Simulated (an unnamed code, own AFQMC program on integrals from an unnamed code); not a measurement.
# WCH₃SF (singlet): quantum Monte Carlo beside coupled cluster as a fragment species, def2-SVP

Aim: compute WCH₃SF (singlet) with auxiliary-field quantum Monte Carlo on the same integrals as coupled cluster, and set the energies side by side.

Program: unnamed code, Gaussian basis, and an in-house AFQMC program on its integrals; all values are calculated. Level of theory: def2-SVP, frozen cores. These are calculated values, not measurements.

To be run: PBE (unrestricted); CCSD(T) on RHF; CCSD(T) on RHF; r2SCAN (unrestricted); CCSD(T) on RHF; PBE (unrestricted); PBE0 (unrestricted); r2SCAN (unrestricted); B3LYP (unrestricted); PBE0 (unrestricted); B3LYP (unrestricted); wB97M-V (unrestricted); B2PLYP (unrestricted); wB97M-V (unrestricted); B2PLYP (unrestricted); Phaseless AFQMC, CISD trial on RHF; UHF; CCSD(T) on UHF; Phaseless AFQMC, CISD trial on UHF.

## (1) The system

The geometry is a PBE0/def2-SVP stationary point (not a proven minimum). No spin-orbit coupling is included. Elements past krypton take def2 core potentials.

7 atoms, charge 0, spin multiplicity 1.

Atoms are counted from 1 here; the program's logs count them from 0.

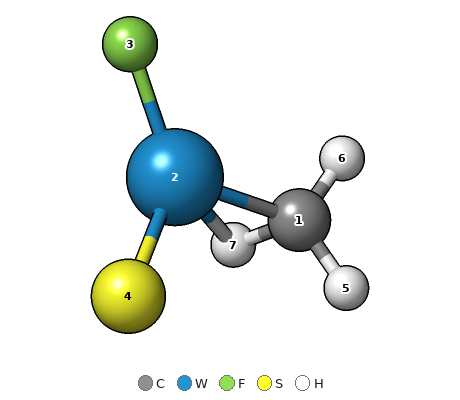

The geometry (carbon grey, tungsten blue, fluorine green, sulfur yellow, hydrogen white); atoms are numbered from 1 in the order of the file.

## (2) PBE (unrestricted)

Contents of in.yaml:

```yaml
crystal:
  periodic: [false, false, false]
  atoms:
    - {symbol: C, position_ang: [-0.847489, -0.279635, 0.683331]}
    - {symbol: W, position_ang: [0.271116, 0.312834, -0.865202]}
    - {symbol: F, position_ang: [0.913502, -0.759097, -2.233741]}
    - {symbol: S, position_ang: [1.170689, 2.155316, -0.423279]}
    - {symbol: H, position_ang: [-0.855057, 0.161092, 1.686889]}
    - {symbol: H, position_ang: [-1.162213, -1.335488, 0.678626]}
    - {symbol: H, position_ang: [-1.618248, 0.314528, 0.038766]}
basis:
  gaussian: {orbitals: def2-SVP}
magnetization: {spin_polarized: true, initial_magnetization: 0}
hamiltonian: {xc: {name: PBE}}
output: {orbitals: {seedname: orbitals}}
```

On the command line:

```sh
dft run in.yaml --threads 1 --pin off --events-out ev --progress --plain --max-ram 8192MiB --backend cpu
```

Standard output:

```text
Functional definition: PBE
  name "PBE"
  cite "Perdew, Burke & Ernzerhof, Phys. Rev. Lett. 77, 3865 (1996) doi:10.1103/PhysRevLett.77.3865"
  parent pbe
  parameter kappa = 0.804
  parameter beta = 0.06672455060314922
  exchange = pbe_x(kappa = kappa, mu = beta*pi^2/3)
  correlation = pbe_c(beta = beta)
992 factors; their error is unknown
mean field evaluation 1: about -16443.2324 eV, gradient 4.2e1 eV
mean field evaluation 2: about -16411.9880 eV, gradient 8.6e1 eV
mean field evaluation 4: about -16450.0798 eV, gradient 1.7e1 eV
mean field evaluation 8: about -16451.4182 eV, gradient 3.3e-1 eV
mean field evaluation 16: about -16451.3505 eV, gradient 1.7e-4 eV
mean field evaluation 32: about -16451.2545 eV, gradient 9.2e-1 eV
mean field -16451.35045335 eV, -604.5759780346 hartree, gradient 5.5e-6 eV, S^2 0.000000; 4 other end points of the search recorded, 0 dependent functions left out
reference -16451.35050761 eV, -604.5759800289 hartree; 24, 24 occupied and 69, 69 virtual orbitals, 992 factors
Total energy: -16451.35050761 eV, -604.5759800289 hartree
```

Run time: 6 s. Hardware: 1 thread of AMD EPYC 7R13 (Zen 3), shared host; peak memory 2.3 GiB.

From the report: ⟨S²⟩ of the determinant 0.000 (pure singlet: 0.00).

## (3) CCSD(T) on RHF

Changes to in.yaml since step 2:

```diff
@@ -12,4 +12,3 @@
   gaussian: {orbitals: def2-SVP}
-magnetization: {spin_polarized: true, initial_magnetization: 0}
-hamiltonian: {xc: {name: PBE}}
-output: {orbitals: {seedname: orbitals}}
+magnetization: {spin_polarized: false}
+correlation: {method: ccsd_t, electrons: outside_noble_gas, hamiltonian_folder: ham}
```

On the command line:

```sh
dft run in.yaml --threads 1 --pin off --events-out ev --progress --plain --max-ram 24576MiB --backend cuda --devices 0, --max-vram 18GiB
```

Standard output, shortened:

```text
Functional definition: HF
  name "HF"
  cite "Fock, Z. Phys. 61, 126 (1930) doi:10.1007/BF01340294"
  parent pbe
[...]
904 factors; integrals over basis functions are off by at most 1.2e-3 eV
[...]
mean field -16401.67811940 eV, -602.7505534313 hartree, gradient 1.9e-6 eV, S^2 0.000000; 1 other end points of the search recorded, 0 dependent functions left out; unrestricted orbitals would lower it
[...]
determinant -16401.67811940 eV, -602.7505534313 hartree, with singles and doubles -16419.83359209 eV, -603.4177547465 hartree
determinant -16398.45501129 eV, -602.6321063927 hartree, with singles and doubles -16416.14342559 eV, -603.2821436288 hartree
11 core orbitals not correlated: weight in the atoms' cores, before any rotation towards them, 0.979 or more for the frozen orbitals, at most 0.018 for the correlated occupied ones
reference -16401.67811940 eV, -602.7505534313 hartree; 13, 13 occupied and 69, 69 virtual orbitals, 904 factors
second order -17.78740131 eV of doubles, -0.00000000 eV of singles
cycle   1  -18.15715890 eV  change   -1.7e-3 eV  update   2.8e-3
[...]
cycle  11  -18.15745722 eV  change   -2.6e-5 eV  update   9.3e-6
perturbative correction -0.83191984 eV, -0.0305724902 hartree
Total energy: -16420.66749646 eV, -603.4484001669 hartree
```

Wall time 11 s (1 × NVIDIA H100 80GB HBM3 with 1 thread of AMD EPYC 7R13 (Zen 3), shared host); peak host memory 2.3 GiB.

From the report: correlation -18.9894 eV; T1 0.032; largest double amplitude 0.05.

This run also writes the integrals to the folder ham.

## (4) CCSD(T) on RHF

Changes to in.yaml since step 3:

```diff
@@ -11,4 +11,4 @@
 basis:
-  gaussian: {orbitals: def2-SVP}
+  gaussian: {orbitals: def2-TZVPP}
 magnetization: {spin_polarized: false}
-correlation: {method: ccsd_t, electrons: outside_noble_gas, hamiltonian_folder: ham}
+correlation: {method: ccsd_t, electrons: outside_noble_gas}
```

Launched as before.

Standard output, shortened:

```text
Functional definition: HF
  name "HF"
  cite "Fock, Z. Phys. 61, 126 (1930) doi:10.1007/BF01340294"
  parent pbe
[...]
1246 factors; integrals over basis functions are off by at most 1.3e-3 eV
[...]
mean field -16410.82067210 eV, -603.0865360460 hartree, gradient 4.4e-6 eV, S^2 0.000000; 1 other end points of the search recorded, 0 dependent functions left out; unrestricted orbitals would lower it
determinant -16410.82067210 eV, -603.0865360460 hartree, with singles and doubles -16433.62231857 eV, -603.9244810983 hartree
determinant -16407.57143598 eV, -602.9671288207 hartree, with singles and doubles -16430.10626826 eV, -603.7952686325 hartree
11 core orbitals not correlated: weight in the atoms' cores, before any rotation towards them, 0.975 or more for the frozen orbitals, at most 0.021 for the correlated occupied ones
reference -16410.82067210 eV, -603.0865360460 hartree; 13, 13 occupied and 178, 178 virtual orbitals, 1246 factors
second order -22.49287436 eV of doubles, -0.00000000 eV of singles
cycle   1  -22.58949074 eV  change    -1.7e0 eV  update   3.1e-2
[...]
cycle  13  -22.65570411 eV  change   -1.7e-5 eV  update   2.0e-5
perturbative correction -1.29558775 eV, -0.0476119718 hartree
Total energy: -16434.77196397 eV, -603.9667297872 hartree
```

Run time: 12 s. Hardware: 1 × NVIDIA H100 80GB HBM3 with 1 thread of AMD EPYC 7R13 (Zen 3), shared host; peak host memory 2.3 GiB.

From the report: correlation -23.9513 eV; T1 0.030; largest double amplitude 0.05.

## (5) r2SCAN (unrestricted)

Changes to in.yaml since step 4:

```diff
@@ -11,4 +11,4 @@
 basis:
-  gaussian: {orbitals: def2-TZVPP}
-magnetization: {spin_polarized: false}
-correlation: {method: ccsd_t, electrons: outside_noble_gas}
+  gaussian: {orbitals: def2-SVP}
+magnetization: {spin_polarized: true, initial_magnetization: 0}
+hamiltonian: {xc: {name: r2SCAN}}
```

On the command line:

```sh
dft run in.yaml --threads 1 --pin off --events-out ev --progress --plain --max-ram 8192MiB --backend cpu
```

Standard output:

```text
Functional definition: r2SCAN
  name "r2SCAN"
  cite "Furness, Kaplan, Ning, Perdew & Sun, J. Phys. Chem. Lett. 11, 8208 (2020) doi:10.1021/acs.jpclett.0c02405"
  cite "Furness, Kaplan, Ning, Perdew & Sun, J. Phys. Chem. Lett. 11, 9248 (2020) doi:10.1021/acs.jpclett.0c03077"
  parent r2scan
  parameter k0 = 0.174
  parameter k1 = 0.065
  parameter a1 = 4.9479
  exchange = r2scan_x(k0 = k0, k1 = k1, a1 = a1)
  correlation = r2scan_c
992 factors; their error is unknown
mean field evaluation 1: about -16450.6152 eV, gradient 3.9e1 eV
mean field evaluation 2: about -16428.7697 eV, gradient 7.6e1 eV
mean field evaluation 4: about -16455.8863 eV, gradient 1.6e1 eV
mean field evaluation 8: about -16457.3224 eV, gradient 1.6e-1 eV
mean field evaluation 16: about -16457.2569 eV, gradient 8.3e-4 eV
mean field evaluation 32: about -16457.2632 eV, gradient 1.6e-5 eV
mean field -16457.26321771 eV, -604.7932681173 hartree, gradient 1.6e-5 eV, S^2 0.153137; 8 other end points of the search recorded, 0 dependent functions left out
reference -16457.26324290 eV, -604.7932690429 hartree; 24, 24 occupied and 69, 69 virtual orbitals, 992 factors
Total energy: -16457.26324290 eV, -604.7932690429 hartree
```

It took 30 s on 1 thread of AMD EPYC 7R13 (Zen 3), shared host; peak memory 2.3 GiB.

From the report: ⟨S²⟩ of the determinant 0.153 (pure singlet: 0.00).

## (6) CCSD(T) on RHF

Changes to in.yaml since step 5:

```diff
@@ -11,4 +11,4 @@
 basis:
-  gaussian: {orbitals: def2-SVP}
-magnetization: {spin_polarized: true, initial_magnetization: 0}
-hamiltonian: {xc: {name: r2SCAN}}
+  gaussian: {orbitals: "def2-QZVPP.json"}
+magnetization: {spin_polarized: false}
+correlation: {method: ccsd_t, electrons: outside_noble_gas}
```

On the command line:

```sh
dft run in.yaml --threads 1 --pin off --events-out ev --progress --plain --max-ram 24576MiB --backend cuda --devices 0, --max-vram 18GiB
```

Standard output, shortened:

```text
Functional definition: HF
  name "HF"
  cite "Fock, Z. Phys. 61, 126 (1930) doi:10.1007/BF01340294"
  parent pbe
[...]
2149 factors; integrals over basis functions are off by at most 9.8e-4 eV
[...]
mean field -16411.34004114 eV, -603.1056225061 hartree, gradient 2.9e-6 eV, S^2 0.000000; 3 other end points of the search recorded, 0 dependent functions left out; unrestricted orbitals would lower it
determinant -16411.34004114 eV, -603.1056225061 hartree, with singles and doubles -16435.80967320 eV, -604.0048648983 hartree
determinant -16408.09991991 eV, -602.9865502469 hartree, with singles and doubles -16432.33483305 eV, -603.8771668779 hartree
11 core orbitals not correlated: weight in the atoms' cores, before any rotation towards them, 0.975 or more for the frozen orbitals, at most 0.021 for the correlated occupied ones
reference -16411.34004114 eV, -603.1056225061 hartree; 13, 13 occupied and 331, 331 virtual orbitals, 2149 factors
second order -24.15119590 eV of doubles, -0.00000000 eV of singles
cycle   1  -23.98882581 eV  change    -2.1e0 eV  update   3.4e-2
[...]
cycle  13  -24.07677405 eV  change   -3.7e-6 eV  update   2.3e-5
perturbative correction -1.43198159 eV, -0.0526243530 hartree
Total energy: -16436.84879679 eV, -604.0430519856 hartree
```

It took 21 s on 1 × NVIDIA H100 80GB HBM3 with 1 thread of AMD EPYC 7R13 (Zen 3), shared host; peak host memory 2.3 GiB.

From the report: correlation -25.5088 eV; T1 0.029; largest double amplitude 0.03.

## (7) PBE (unrestricted)

Changes to in.yaml since step 6:

```diff
@@ -11,4 +11,5 @@
 basis:
-  gaussian: {orbitals: "def2-QZVPP.json"}
-magnetization: {spin_polarized: false}
-correlation: {method: ccsd_t, electrons: outside_noble_gas}
+  gaussian: {orbitals: def2-TZVP}
+magnetization: {spin_polarized: true, initial_magnetization: 0}
+hamiltonian: {xc: {name: PBE}}
+output: {orbitals: {seedname: orbitals}}
```

Same command.

Standard output:

```text
Functional definition: PBE
  name "PBE"
  cite "Perdew, Burke & Ernzerhof, Phys. Rev. Lett. 77, 3865 (1996) doi:10.1103/PhysRevLett.77.3865"
  parent pbe
  parameter kappa = 0.804
  parameter beta = 0.06672455060314922
  exchange = pbe_x(kappa = kappa, mu = beta*pi^2/3)
  correlation = pbe_c(beta = beta)
1053 factors; their error is unknown
mean field evaluation 1: about -16449.4443 eV, gradient 5.0e1 eV
mean field evaluation 2: about -16410.2311 eV, gradient 9.8e1 eV
mean field evaluation 4: about -16457.1869 eV, gradient 2.4e1 eV
mean field evaluation 8: about -16460.0237 eV, gradient 6.1e-1 eV
mean field evaluation 16: about -16460.0068 eV, gradient 9.9e-4 eV
mean field evaluation 32: about -16455.8402 eV, gradient 9.4e0 eV
mean field -16460.00682736 eV, -604.8940939121 hartree, gradient 4.2e-6 eV, S^2 0.000000; 5 other end points of the search recorded, 0 dependent functions left out
reference -16460.00687497 eV, -604.8940956617 hartree; 24, 24 occupied and 133, 133 virtual orbitals, 1053 factors
Total energy: -16460.00687497 eV, -604.8940956617 hartree
```

Run time: 6.5 s. Hardware: 1 × NVIDIA H100 80GB HBM3 with 1 thread of AMD EPYC 7R13 (Zen 3), shared host; peak host memory 2.3 GiB.

From the report: ⟨S²⟩ of the determinant 0.000 (pure singlet: 0.00).

## (8) PBE0 (unrestricted)

Changes to in.yaml since step 7:

```diff
@@ -11,5 +11,5 @@
 basis:
-  gaussian: {orbitals: def2-TZVP}
+  gaussian: {orbitals: def2-SVP}
 magnetization: {spin_polarized: true, initial_magnetization: 0}
-hamiltonian: {xc: {name: PBE}}
+hamiltonian: {xc: {name: PBE0}}
 output: {orbitals: {seedname: orbitals}}
```

On the command line:

```sh
dft run in.yaml --threads 1 --pin off --events-out ev --progress --plain --max-ram 8192MiB --backend cpu
```

Standard output, shortened:

```text
Functional definition: PBE0
  name "PBE0"
  cite "Adamo & Barone, J. Chem. Phys. 110, 6158 (1999) doi:10.1063/1.478522"
  cite "Perdew, Burke & Ernzerhof, Phys. Rev. Lett. 77, 3865 (1996) doi:10.1103/PhysRevLett.77.3865"
  parent pbe
[...]
904 factors; integrals over basis functions are off by at most 1.2e-3 eV
[...]
mean field -16450.58340979 eV, -604.5477897038 hartree, gradient 8.7e-6 eV, S^2 0.002580; 3 other end points of the search recorded, 0 dependent functions left out
reference -16450.58345079 eV, -604.5477912105 hartree; 24, 24 occupied and 69, 69 virtual orbitals, 904 factors
Total energy: -16450.58345079 eV, -604.5477912105 hartree
```

Run time: 24 s. Hardware: 1 thread of AMD EPYC 7R13 (Zen 3), shared host; peak memory 2.3 GiB.

From the report: ⟨S²⟩ of the determinant 0.003 (pure singlet: 0.00).

## (9) r2SCAN (unrestricted)

Changes to in.yaml since step 8:

```diff
@@ -11,5 +11,4 @@
 basis:
-  gaussian: {orbitals: def2-SVP}
+  gaussian: {orbitals: def2-TZVP}
 magnetization: {spin_polarized: true, initial_magnetization: 0}
-hamiltonian: {xc: {name: PBE0}}
-output: {orbitals: {seedname: orbitals}}
+hamiltonian: {xc: {name: r2SCAN}}
```

On the command line:

```sh
dft run in.yaml --threads 1 --pin off --events-out ev --progress --plain --max-ram 24576MiB --backend cuda --devices 0, --max-vram 18GiB
```

Standard output, shortened:

```text
Functional definition: r2SCAN
  name "r2SCAN"
  cite "Furness, Kaplan, Ning, Perdew & Sun, J. Phys. Chem. Lett. 11, 8208 (2020) doi:10.1021/acs.jpclett.0c02405"
  cite "Furness, Kaplan, Ning, Perdew & Sun, J. Phys. Chem. Lett. 11, 9248 (2020) doi:10.1021/acs.jpclett.0c03077"
  parent r2scan
[...]
1053 factors; their error is unknown
[...]
mean field -16465.97406677 eV, -605.1133859157 hartree, gradient 1.4e-5 eV, S^2 0.184575; 8 other end points of the search recorded, 0 dependent functions left out
reference -16465.97408528 eV, -605.1133865960 hartree; 24, 24 occupied and 133, 133 virtual orbitals, 1053 factors
Total energy: -16465.97408528 eV, -605.1133865960 hartree
```

Wall time 11 s (1 × NVIDIA H100 80GB HBM3 with 1 thread of AMD EPYC 7R13 (Zen 3), shared host); peak host memory 2.3 GiB.

From the report: ⟨S²⟩ of the determinant 0.185 (pure singlet: 0.00).

## (10) B3LYP (unrestricted)

Changes to in.yaml since step 9:

```diff
@@ -11,4 +11,4 @@
 basis:
-  gaussian: {orbitals: def2-TZVP}
+  gaussian: {orbitals: def2-SVP}
 magnetization: {spin_polarized: true, initial_magnetization: 0}
-hamiltonian: {xc: {name: r2SCAN}}
+hamiltonian: {xc: {name: B3LYP}}
```

On the command line:

```sh
dft run in.yaml --threads 1 --pin off --events-out ev --progress --plain --max-ram 8192MiB --backend cpu
```

Standard output, shortened:

```text
Functional definition: B3LYP
  name "B3LYP"
  cite "Stephens, Devlin, Chabalowski & Frisch, J. Phys. Chem. 98, 11623 (1994) doi:10.1021/j100096a001"
  cite "Becke, Phys. Rev. A 38, 3098 (1988) doi:10.1103/PhysRevA.38.3098"
  cite "Lee, Yang & Parr, Phys. Rev. B 37, 785 (1988) doi:10.1103/PhysRevB.37.785"
  cite "Vosko, Wilk & Nusair, Can. J. Phys. 58, 1200 (1980) doi:10.1139/p80-159"
[...]
904 factors; integrals over basis functions are off by at most 1.2e-3 eV
[...]
mean field -16459.87390901 eV, -604.8892092528 hartree, gradient 1.2e-5 eV, S^2 0.000000; 2 other end points of the search recorded, 0 dependent functions left out
reference -16459.87418417 eV, -604.8892193647 hartree; 24, 24 occupied and 69, 69 virtual orbitals, 904 factors
Total energy: -16459.87418417 eV, -604.8892193647 hartree
```

Run time: 9.5 s. Hardware: 1 thread of AMD EPYC 7R13 (Zen 3), shared host; peak memory 2.3 GiB.

From the report: ⟨S²⟩ of the determinant 0.000 (pure singlet: 0.00).

## (11) PBE0 (unrestricted)

Changes to in.yaml since step 10:

```diff
@@ -11,4 +11,5 @@
 basis:
-  gaussian: {orbitals: def2-SVP}
+  gaussian: {orbitals: def2-TZVP}
 magnetization: {spin_polarized: true, initial_magnetization: 0}
-hamiltonian: {xc: {name: B3LYP}}
+hamiltonian: {xc: {name: PBE0}}
+output: {orbitals: {seedname: orbitals}}
```

On the command line:

```sh
dft run in.yaml --threads 1 --pin off --events-out ev --progress --plain --max-ram 24576MiB --backend cuda --devices 0, --max-vram 18GiB
```

Standard output:

```text
Functional definition: PBE0
  name "PBE0"
  cite "Adamo & Barone, J. Chem. Phys. 110, 6158 (1999) doi:10.1063/1.478522"
  cite "Perdew, Burke & Ernzerhof, Phys. Rev. Lett. 77, 3865 (1996) doi:10.1103/PhysRevLett.77.3865"
  parent pbe
  parameter a = 0.25
  parameter kappa = 0.804
  parameter beta = 0.06672455060314922
  exchange = (1 - a)*pbe_x(kappa = kappa, mu = beta*pi^2/3) + a*exact_x
  correlation = pbe_c(beta = beta)
1139 factors; their error is unknown
mean field evaluation 1: about -16452.3477 eV, gradient 4.2e1 eV
mean field evaluation 2: about -16436.3353 eV, gradient 7.4e1 eV
mean field evaluation 4: about -16458.5931 eV, gradient 1.1e1 eV
mean field evaluation 8: about -16459.2152 eV, gradient 8.6e-2 eV
mean field evaluation 16: about -16459.2528 eV, gradient 2.6e-4 eV
mean field evaluation 32: about -16459.2530 eV, gradient 2.5e-5 eV
mean field -16459.25295214 eV, -604.8663895086 hartree, gradient 5.7e-6 eV, S^2 0.027648; 5 other end points of the search recorded, 0 dependent functions left out
reference -16459.25298708 eV, -604.8663907928 hartree; 24, 24 occupied and 133, 133 virtual orbitals, 1139 factors
Total energy: -16459.25298708 eV, -604.8663907928 hartree
```

Wall time 9.5 s (1 × NVIDIA H100 80GB HBM3 with 1 thread of AMD EPYC 7R13 (Zen 3), shared host); peak host memory 2.3 GiB.

From the report: ⟨S²⟩ of the determinant 0.028 (pure singlet: 0.00).

## (12) B3LYP (unrestricted)

Changes to in.yaml since step 11:

```diff
@@ -13,3 +13,2 @@
 magnetization: {spin_polarized: true, initial_magnetization: 0}
-hamiltonian: {xc: {name: PBE0}}
-output: {orbitals: {seedname: orbitals}}
+hamiltonian: {xc: {name: B3LYP}}
```

Launched as before.

Standard output, shortened:

```text
Functional definition: B3LYP
  name "B3LYP"
  cite "Stephens, Devlin, Chabalowski & Frisch, J. Phys. Chem. 98, 11623 (1994) doi:10.1021/j100096a001"
  cite "Becke, Phys. Rev. A 38, 3098 (1988) doi:10.1103/PhysRevA.38.3098"
  cite "Lee, Yang & Parr, Phys. Rev. B 37, 785 (1988) doi:10.1103/PhysRevB.37.785"
  cite "Vosko, Wilk & Nusair, Can. J. Phys. 58, 1200 (1980) doi:10.1139/p80-159"
[...]
1132 factors; their error is unknown
[...]
mean field -16468.60990666 eV, -605.2102512450 hartree, gradient 7.9e-6 eV, S^2 0.000000; 2 other end points of the search recorded, 0 dependent functions left out
reference -16468.61016552 eV, -605.2102607581 hartree; 24, 24 occupied and 133, 133 virtual orbitals, 1132 factors
Total energy: -16468.61016552 eV, -605.2102607581 hartree
```

Run time: 12 s. Hardware: 1 × NVIDIA H100 80GB HBM3 with 1 thread of AMD EPYC 7R13 (Zen 3), shared host; peak host memory 2.3 GiB.

From the report: ⟨S²⟩ of the determinant 0.000 (pure singlet: 0.00).

## (13) wB97M-V (unrestricted)

Changes to in.yaml since step 12:

```diff
@@ -13,2 +13,3 @@
 magnetization: {spin_polarized: true, initial_magnetization: 0}
-hamiltonian: {xc: {name: B3LYP}}
+hamiltonian: {xc: {name: wB97M-V}}
+output: {orbitals: {seedname: orbitals}}
```

The command is unchanged.

Standard output, shortened:

```text
Functional definition: wB97M-V
  name "wB97M-V"
  cite "Mardirossian & Head-Gordon, J. Chem. Phys. 144, 214110 (2016) doi:10.1063/1.4952647"
  cite "Becke, J. Chem. Phys. 107, 8554 (1997) doi:10.1063/1.475007"
  cite "Vydrov & Van Voorhis, J. Chem. Phys. 133, 244103 (2010) doi:10.1063/1.3521275"
  # Of w^i u^j: cxij and so on, Table III.
[...]
  gx(w, u) = 1 - cx + cx01*u + cx10*w
  gss(w, u) = css00 + css04*u^4 + css10*w + css20*w^2 + css43*w^4*u^3
  gos(w, u) = cos00 + cos10*w + (cos20 + cos21*u)*w^2 + (cos60 + cos61*u)*w^6
[...]
      + integral(e_c_pw_mod_opposite_spin*gos(b97_w_opposite, b97_u_opposite)) + vv10(b, c)
1100 factors; their error is unknown
248 factors; integrals over basis functions are off by at most 8.3e-6 eV
[...]
mean field -16462.79360176 eV, -604.9965059825 hartree, gradient 1.3e-5 eV, S^2 0.000000; 2 other end points of the search recorded, 0 dependent functions left out
reference -16462.79365717 eV, -604.9965080188 hartree; 24, 24 occupied and 133, 133 virtual orbitals, 1100 factors
Total energy: -16462.79365717 eV, -604.9965080188 hartree
```

Run time: 15 s. Hardware: 1 × NVIDIA H100 80GB HBM3 with 1 thread of AMD EPYC 7R13 (Zen 3), shared host; peak host memory 2.3 GiB.

From the report: ⟨S²⟩ of the determinant 0.000 (pure singlet: 0.00).

[end of part 1 of 2]
